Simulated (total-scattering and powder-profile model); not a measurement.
# How small particles of MnBiSe₂I scatter

MnBiSe₂I in the monoclinic space group C2/m, with a = 13.537 Å, b = 4.134 Å, c = 10.158 Å and β = 91.9° (computed by DFT). The scattering of X-rays by spheres cut from this crystal, 1.6, 2 and 3 nm across, was summed over all pairs of atoms (Debye's formula). The particles keep the crystal's positions; real surfaces would relax.

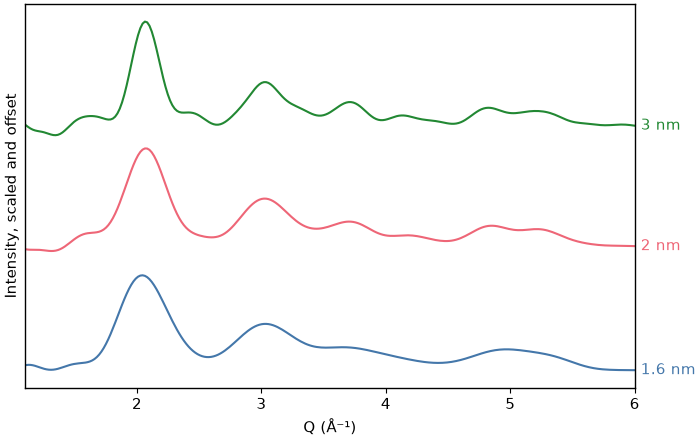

The strongest peak of the largest particle stands at 2.06 Å⁻¹. Its width at half height, counted from the valleys beside it, shrinks from 0.44 Å⁻¹ at 1.6 nm to 0.25 Å⁻¹ at 3 nm. A sphere of diameter D gives peaks about 7/D wide, 0.23 Å⁻¹ for 3 nm. The smallest particle has only 76 atoms, the largest 495. With so few, the lines of the crystal become broad humps. The run says nothing on whether this crystal structure is the stable one.
